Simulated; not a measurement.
# Ca₅P₈: crystal structure

Ca₅P₈ in the monoclinic space group C2/m, a = 6.840 Å, b = 11.778 Å, c = 7.396 Å and β = 108.1°. The picture shows the structure after relaxing cell and atoms with PBEsol.

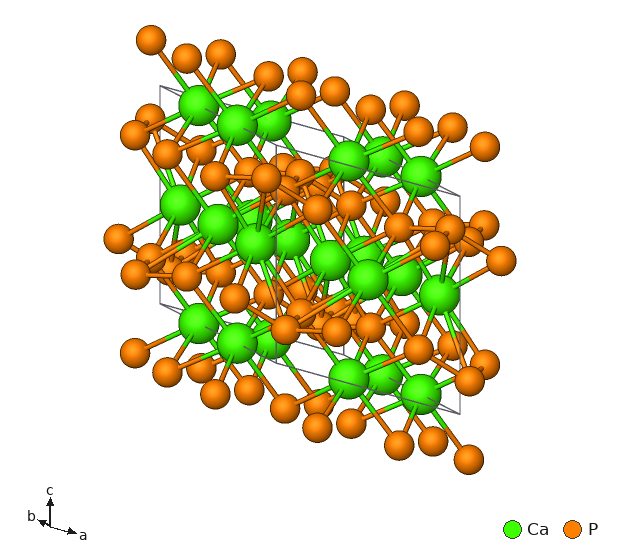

The frame is the conventional cell. Atoms beyond the cell are drawn where they complete the neighbours of those inside.

Of the 10 Ca atoms in the cell, 6 have eight P neighbours, 2.85–3.33 Å away. The other 4 have six P neighbours, 2.91–2.92 Å away, at the corners of an octahedron. Taken together, the bonds run through the whole crystal in three dimensions.

The conventional cell holds 2 formula units in 566.3 Å³, which makes a density of 2.63 g/cm³. The run says nothing on whether this crystal structure is the stable one.

Measured cost: 2.9 min on 1 thread of Arm Neoverse V1, shared host (cell relaxation, PBEsol, Ca5P8, 13 atoms, k-mesh 5×5×4, cutoff 420 eV).
